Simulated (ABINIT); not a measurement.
# Dielectric function and optical constants of Li2O

Wanted: where Li2O starts to absorb, how strongly, and its refractive index.

Program: ABINIT 10.8.3. Level of theory: DFT, PBE, plane waves with norm-conserving potentials (PseudoDojo), scalar-relativistic, independent-particle linear optical response without local fields. Results are calculated unless marked as measured.

**1. The structure**

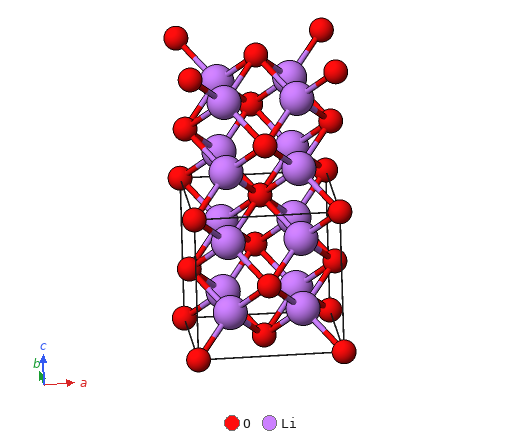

The cell as given, slightly off an axis (oxygen red, lithium purple). 1×1×2 cells are drawn. This picture shows the conventional cell, with its axes. Some periodic images of atoms are drawn too.

Structure file:

```cif
data_structure
_symmetry_space_group_name_H-M 'P 1'
_symmetry_Int_Tables_number 1
_cell_length_a 3.2598
_cell_length_b 3.2598
_cell_length_c 3.2598
_cell_angle_alpha 60.000
_cell_angle_beta 60.000
_cell_angle_gamma 60.000
_cell_volume 24.49
loop_
_atom_site_label
_atom_site_type_symbol
_atom_site_fract_x
_atom_site_fract_y
_atom_site_fract_z
_atom_site_occupancy
O1 O 0.00000 0.00000 0.00000 1
Li2 Li 0.75000 0.75000 0.75000 1
Li3 Li 0.25000 0.25000 0.25000 1
```

**2. Ground state, bands and velocity matrix elements**

The self-consistent density comes first; it also tells whether there is a gap, which decides the occupations and the need for a Drude term.

This step: DFT, PBE, plane waves with norm-conserving potentials (PseudoDojo), scalar-relativistic, ground state, bands at fixed density and velocity matrix elements (ABINIT 10.8.3).

Input file run.abi:

```
# ground state, bands on a dense mesh, and the derivatives d/dk of the wave functions
ndtset 3

ngkpt1 8 8 8
shiftk1 0.0 0.0 0.0
tolvrs1 1.0d-12
nband1 10
prtden1 1

iscf2 -2
getden2 1
ngkpt2 12 12 12
shiftk2 0.0 0.0 0.0
kptopt2 1
nband2 23
nbdbuf2 4
tolwfr2 1.0d-14

optdriver3 8
wfk_task3 "wfk_ddk"
prtevk3 1
getwfk3 2
getden3 1
iscf3 -2
ngkpt3 12 12 12
shiftk3 0.0 0.0 0.0
kptopt3 1
nband3 23

nshiftk 1
occopt 3
tsmear 0.001837
ecut 45.0
nstep 80
iomode 3
chksymbreak 0
chkprim 0
chksymtnons 0
acell 3*1.0 Angstrom
rprim
  0.000000000000 2.305000000000 2.305000000000
  2.305000000000 0.000000000000 2.305000000000
  2.305000000000 2.305000000000 0.000000000000
natom 3
ntypat 2
znucl 8 3
typat 1 2 2
xred
  0.000000000000 0.000000000000 0.000000000000
  0.750000000000 0.750000000000 0.750000000000
  0.250000000000 0.250000000000 0.250000000000
pseudos "O.upf, Li.upf"
```

Started as:

```bash
> mpirun -n 4 abinit run.abi
```

Numbers of over 12 decimals in the logs are rounded to 6 here.

The log of the run:

```text
DATASET    1 : space group Fm -3 m (#225); Bravais cF (face-center cubic)
 DATASET    2 : space group Fm -3 m (#225); Bravais cF (face-center cubic)
 DATASET    3 : space group Fm -3 m (#225); Bravais cF (face-center cubic)
            ngfft          40      40      40
                         0.04688    0.04688    0.04688    0.04688    0.04688    0.02344
                         0.01172    0.04688    0.04688    0.04688    0.02344    0.01172
                         0.04688    0.02344    0.00586    0.04688    0.09375    0.04688
                         0.04688    0.09375    0.04688    0.02344    0.01172
                         0.00231    0.00347    0.01389    0.01389    0.01389    0.01389
                         0.01389    0.01389    0.01389    0.01389    0.01389    0.00694
                         0.00347    0.01389    0.01389    0.01389    0.01389    0.01389
                         0.01389    0.01389    0.00694    0.00347    0.01389    0.01389
                         0.01389    0.01389    0.01389    0.00694    0.00347    0.01389
                         0.01389    0.01389    0.00694    0.00347    0.01389    0.00694
                         0.00174    0.01389    0.02778    0.02778    0.02778    0.01389
                         0.00231    0.00347    0.01389    0.01389    0.01389    0.01389
                         0.01389    0.01389    0.01389    0.01389    0.01389    0.00694
                         0.00347    0.01389    0.01389    0.01389    0.01389    0.01389
                         0.01389    0.01389    0.00694    0.00347    0.01389    0.01389
                         0.01389    0.01389    0.01389    0.00694    0.00347    0.01389
                         0.01389    0.01389    0.00694    0.00347    0.01389    0.00694
[...]
== DATASET  1 ==================================================================
 Real(R)+Recip(G) space primitive vectors, cartesian coordinates (Bohr,Bohr^-1):
 R(1)=  0.0000000  4.3558187  4.3558187  G(1)= -0.1147890  0.1147890  0.1147890
 R(2)=  4.3558187  0.0000000  4.3558187  G(2)=  0.1147890 -0.1147890  0.1147890
 R(3)=  4.3558187  4.3558187  0.0000000  G(3)=  0.1147890  0.1147890 -0.1147890
 Unit cell volume ucvol=  1.6528726E+02 bohr^3
 Angles (23,13,12)=  6.00000000E+01  6.00000000E+01  6.00000000E+01 degrees
 getcut: wavevector=  0.0000  0.0000  0.0000  ngfft=  40  40  40
     iter   Etot(hartree)      deltaE(h)  residm     vres2
 ETOT  1  -30.928636409426    -3.093E+01 6.778E-02 7.399E+02
 ETOT  2  -30.870837009546     5.780E-02 6.851E-03 1.041E+03
 ETOT  3  -31.066947927493    -1.961E-01 1.267E-02 1.353E+01
 ETOT  4  -31.069381569974    -2.434E-03 6.027E-02 1.054E+00
 ETOT  5  -31.069467267580    -8.570E-05 2.491E-03 7.180E-02
 ETOT  6  -31.069477199610    -9.932E-06 1.409E-03 1.042E-02
 ETOT  7  -31.069478308642    -1.109E-06 3.160E-04 8.345E-05
 ETOT  8  -31.069478315907    -7.265E-09 1.430E-04 1.347E-06
 ETOT  9  -31.069478315900     7.002E-12 3.086E-05 1.257E-07
 ETOT 10  -31.069478315922    -2.237E-11 1.366E-05 3.836E-10
 ETOT 11  -31.069478315921     7.887E-13 2.968E-06 1.229E-12
 ETOT 12  -31.069478315922    -1.990E-13 1.307E-06 9.905E-16
 At SCF step   12       vres2   =  9.91E-16 < tolvrs=  1.00E-12 =>converged.
 Cartesian components of stress tensor (hartree/bohr^3)
  sigma(1 1)= -2.21321275E-05  sigma(3 2)=  0.00000000E+00
  sigma(2 2)= -2.21321275E-05  sigma(3 1)=  0.00000000E+00
  sigma(3 3)= -2.21321275E-05  sigma(2 1)=  0.00000000E+00
 Mean square residual over all n,k,spin=   53.741E-10; max=  13.068E-07
 Fermi (or HOMO) energy (hartree) =   0.14437   Average Vxc (hartree)=  -0.35594
 Eigenvalues (hartree) for nkpt=  29  k points:
 kpt#   1, nband= 10, wtk=  0.00195, kpt=  0.0000  0.0000  0.0000 (reduced coord)
  -1.54401   -1.53167   -0.53218    0.03377    0.03377    0.03377    0.22950    0.47473
   2.00000    2.00000    2.00000    2.00000    2.00000    2.00000    0.00000    0.00000
kinetic             :  2.17038285482321E+01
hartree             :  7.49878564757216E+00
xc                  : -7.67774688581252E+00
Ewald energy        : -1.86496015240044E+01
psp_core            :  8.48171094214698E-01
local_psp           : -2.29235149103104E+01
non_local_psp       : -1.18694002858131E+01
internal            : -3.10694783159215E+01
'-kT*entropy'       :  9.39714671720547E-16
total_energy        : -3.10694783159215E+01
total_energy_eV     : -8.45443574915671E+02
 Cartesian components of stress tensor (hartree/bohr^3)
  sigma(1 1)= -2.21321275E-05  sigma(3 2)=  0.00000000E+00
  sigma(2 2)= -2.21321275E-05  sigma(3 1)=  0.00000000E+00
  sigma(3 3)= -2.21321275E-05  sigma(2 1)=  0.00000000E+00
-Cartesian components of stress tensor (GPa)         [Pressure=  6.5115E-01 GPa]
== DATASET  2 ==================================================================
 Real(R)+Recip(G) space primitive vectors, cartesian coordinates (Bohr,Bohr^-1):
 R(1)=  0.0000000  4.3558187  4.3558187  G(1)= -0.1147890  0.1147890  0.1147890
 R(2)=  4.3558187  0.0000000  4.3558187  G(2)=  0.1147890 -0.1147890  0.1147890
 R(3)=  4.3558187  4.3558187  0.0000000  G(3)=  0.1147890  0.1147890 -0.1147890
 Unit cell volume ucvol=  1.6528726E+02 bohr^3
 Angles (23,13,12)=  6.00000000E+01  6.00000000E+01  6.00000000E+01 degrees
 getcut: wavevector=  0.0000  0.0000  0.0000  ngfft=  40  40  40
 Mean square residual over all n,k,spin=   35.157E-16; max=  99.925E-16
 Eigenvalues (hartree) for nkpt=  72  k points:
 kpt#   1, nband= 23, wtk=  0.00058, kpt=  0.0000  0.0000  0.0000 (reduced coord)
  -1.54401   -1.53167   -0.53218    0.03377    0.03377    0.03377    0.22950    0.47473
   0.47473    0.47473    0.73569    0.73569    0.73569    0.82238    0.82238    1.05753
   1.06020    1.06020    1.06020    1.22325    1.74820    1.74820    1.74822
== DATASET  3 ==================================================================
            ngfft          40      40      40
[...]
0.04688    0.09375    0.04688    0.02344    0.01172
[...]
0.00174    0.01389    0.02778    0.02778    0.02778    0.01389
                         0.00231    0.00347    0.01389    0.01389    0.01389    0.01389
                         0.01389    0.01389    0.01389    0.01389    0.01389    0.00694
                         0.00347    0.01389    0.01389    0.01389    0.01389    0.01389
                         0.01389    0.01389    0.00694    0.00347    0.01389    0.01389
                         0.01389    0.01389    0.01389    0.00694    0.00347    0.01389
                         0.01389    0.01389    0.00694    0.00347    0.01389    0.00694
                         0.00174    0.01389    0.02778    0.02778    0.02778    0.01389
[shortened to cell, iterations, levels, energies and stress; the echo of variables, forces, comments, warnings and credits are left out]
```

Elapsed: 23 s, on 4 MPI ranks of Arm Neoverse V2, shared host; peak memory 0.11 GiB; 93 s of CPU time.

Numbers from this step:

* total energy: -31.07 Ha
* gap on the k-mesh: 5.019 eV
* direct gap on the mesh: 5.326 eV

There is a gap, 5.02 eV on this mesh (points off the mesh can give less), so no carriers' term is needed.

**3. Optical response**

With the density converged, the vertical transitions are summed over the zone.

This step: DFT, PBE, plane waves with norm-conserving potentials (PseudoDojo), scalar-relativistic, independent-particle linear optical response without local fields (ABINIT 10.8.3).

Input file optic.abi:

```
&FILES
 ddkfile_1 = 'runo_DS3_1_EVK.nc',
 ddkfile_2 = 'runo_DS3_2_EVK.nc',
 ddkfile_3 = 'runo_DS3_3_EVK.nc',
 wfkfile = 'runo_DS2_WFK.nc'
/
&PARAMETERS
 broadening = 0.001837,
 domega = 0.0020212,
 maxomega = 0.80849,
 scissor = 0.0,
 tolerance = 0.002,
 nband_sum = 19
/
&COMPUTATIONS
 num_lin_comp = 1,
 lin_comp = 11,
 num_nonlin_comp = 0,
 num_linel_comp = 0,
 num_nonlin2_comp = 0
/
```

Started as:

```bash
> optic optic.abi
```

The log of the run:

```text

 OPTIC has originally been developed by
 S. Sharma, J. K. Dewhurst and C. Ambrosch-Draxl, Phys. Rev. B 67, 165332 (2003), and
 S. Sharma and C. Ambrosch-Draxl, Physica Scripta T 109 (2004).

 rprimd(bohr)      =   0.00000   4.35582   4.35582
                       4.35582   0.00000   4.35582
                       4.35582   4.35582   0.00000
 natom             =       3
 nkpt,mband        =      72      23
 ecut              =  45.00000 Ha
 newocc: new Fermi energy is       0.102104 , with nelect=     12.000000, Number of bisection calls: 1
 Fermi level: 2.7784  (eV)

 fermie            =   0.10210 Ha   2.77840 eV
 Scissor shift     =   0.00000 Ha
 Tolerance on closeness to singularities     =   0.00200 Ha
 Smearing factor      =   0.00184 Ha
 Will use the antiresonant approximation (meaning that the antiresonant terms are neglected)
 Will not perform the bands decomposition
 linear coeffs to be calculated :
 11
 non-linear coeffs to be calculated :

 electronic part of electro-optic coeffs to be calculated :

 non-linear coeffs (V2) to be calculated :

 linear optic matrix elements will be printed :0
 optic : Call pmat2cart
 No scissor shift to be applied. Returning to main optic routine.
 optic : Call linopt
  linopt            1           1
 calculated the component:           1           1   of dielectric function
  with broadening:         (0.000000,1.83700000000000009E-003)
 and scissors shift:   0.000000
 energy window:   78.993961      eV   2.902975      Ha
 optic : Call nlinopt
 optic : Call linelop
 optic : Call nonlinopt

================================================================================

 Calculation completed.
-
program: optic
version: 10.8.3
start_datetime:
end_datetime:
overall_cpu_time:           0.1
overall_wall_time:           0.1
mpi_procs: 1
omp_threads: 1
...
```

It took 0.59 s on 1 thread; peak memory 0.05 GiB.

This step gave:

- electronic dielectric constant ε∞, mean over x, y and z (by symmetry where fewer were run): 2.927

The Im ε, E ∥ x has structure finer than the step of the table below, so its rows give means over 2 eV, whole bins alone (the curve runs from 0.0550 to 21.9 eV). Peaks (eV: height): 6.9: 5.87, 7.4: 6.48, 7.9: 4.35, 8.3: 4.49, 8.7: 4.30, 12.7: 5.00, 13.2: 5.22.

Sum at mesh points, not converged in k; values under the direct gap are tails of Lorentzian lines. Table of Im ε, E ∥ x by photon energy; means over each step:

| photon energy (eV) | Im ε, E ∥ x |
| --- | --- |
| 2 | 0.00552 |
| 4 | 0.0216 |
| 6 | 1.56 |
| 8 | 3.86 |
| 10 | 0.863 |
| 12 | 2.85 |
| 14 | 2.67 |
| 16 | 1.04 |
| 18 | 0.872 |
| 20 | 0.571 |

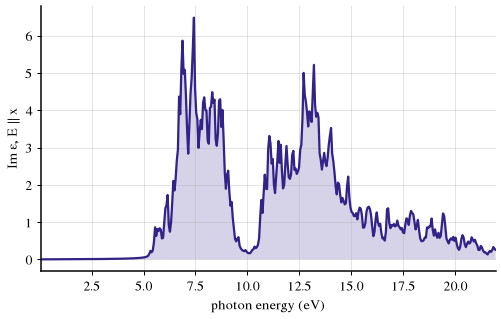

Im ε, E ∥ x against photon energy.

The reflectivity at normal incidence, E ∥ x has structure finer than the step of the table below, so its rows give means over 1 eV, whole bins alone (the curve runs from 0.0550 to 21.9 eV). Peaks (eV: height): 8.9: 35.3, 9.1: 30.7, 13.4: 33.3, 14.2: 36.0, 14.4: 31.5, 14.9: 33.4, 16.0: 31.4.

Sum at mesh points, not converged in k. Table of reflectivity at normal incidence, E ∥ x by photon energy; means over each step:

| photon energy (eV) | reflectivity at normal incidence, E ∥ x (%) |
| --- | --- |
| 1 | 6.98 |
| 2 | 7.30 |
| 3 | 7.90 |
| 4 | 9.01 |
| 5 | 11.5 |
| 6 | 15.6 |
| 7 | 22.8 |
| 8 | 20.6 |
| 9 | 24.2 |
| 10 | 3.06 |
| 11 | 12.8 |
| 12 | 13.2 |
| 13 | 24.0 |
| 14 | 27.9 |
| 15 | 25.0 |
| 16 | 19.8 |
| 17 | 11.5 |
| 18 | 13.8 |
| 19 | 10.3 |
| 20 | 13.4 |
| 21 | 8.74 |

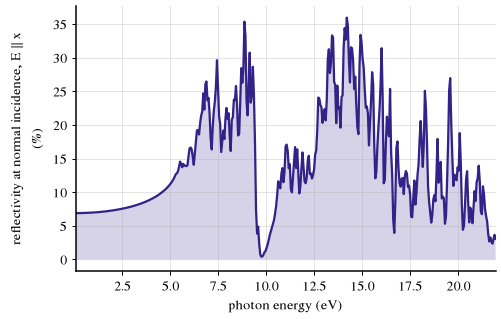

Reflectivity at normal incidence, E ∥ x, plotted against photon energy.

The loss function −Im 1/ε at q → 0, E ∥ x has structure finer than the step of the table below, so its rows give means over 2 eV, whole bins alone (the curve runs from 0.0550 to 21.9 eV). Peaks (eV: height): 9.4: 1.81, 18.4: 2.01, 19.7: 2.18, 20.1: 2.58, 20.5: 2.08, 21.1: 2.27, 21.3: 2.03.

Sum at mesh points, not converged in k; values under the direct gap are tails of Lorentzian lines. Table of loss function −Im 1/ε at q → 0, E ∥ x by energy loss; means over each step:

| energy loss (eV) | loss function −Im 1/ε at q → 0, E ∥ x |
| --- | --- |
| 2 | 5.9e-4 |
| 4 | 0.00169 |
| 6 | 0.0409 |
| 8 | 0.217 |
| 10 | 0.345 |
| 12 | 0.219 |
| 14 | 0.390 |
| 16 | 0.944 |
| 18 | 1.07 |
| 20 | 1.47 |

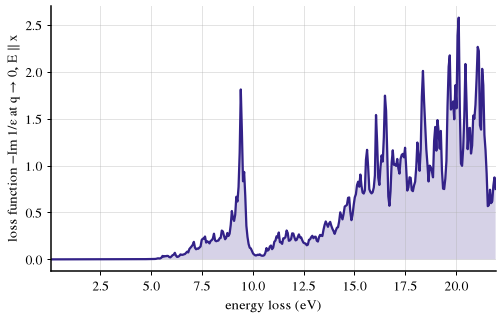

Loss function −Im 1/ε at q → 0, E ∥ x against energy loss.

At chosen wavelengths:

| wavelength (nm) | n | k | R (%) | 1/α |
| --- | --- | --- | --- | --- |
| 800 | 1.73 | 0.001 | 7.1 | 57 µm |
| 633 | 1.74 | 0.001 | 7.3 | 34 µm |
| 450 | 1.77 | 0.002 | 7.7 | 15 µm |
| 365 | 1.80 | 0.003 | 8.2 | 8.5 µm |
| 308 | 1.86 | 0.005 | 9.0 | 4.8 µm |
| 248 | 2.01 | 0.013 | 11.2 | 1.5 µm |
| 193 | 2.48 | 0.400 | 19.2 | 38 nm |

Below the direct gap, k and the depth come from the tails of the Lorentzian lines, not from transitions.

Rows near the edge hang on the gap, which this functional as a rule makes too small, and phonon-assisted absorption is left out.

**4. Outcome**

```
electronic dielectric constant ε∞, mean over x, y and z (by symmetry where fewer were run) (independent particles) : 2.93
```

What this shows: At this level (PBE, independent particles) Li2O has ε∞ = 2.93 and n = 1.72 at 1550 nm. On the mesh the gap is 5.02 eV and the least direct gap 5.33 eV, so on this mesh the band edges lie at different points. Excitons and phonon-assisted transitions are missing, and so are local fields; PBE gaps are as a rule too small, which pulls the onset down and ε∞ up. The sum runs over mesh points 0.20 Å⁻¹ apart with no interpolation, so peaks are partly noise of the mesh and static values carry its error. Besides steps told in other documents, this task had 1 run with a known fault of program or setting; those not told in a step above aren't shown.

[Logs are printed without paths, hosts, clocks, repeated set-up lines and the standing remarks that a program may print on its own settings, such as how far it seeks lower states.]

[Hosts, paths, dates, database ids (printed as entryN), source tags and the programs' standing remarks are cut or masked in the printed files.]
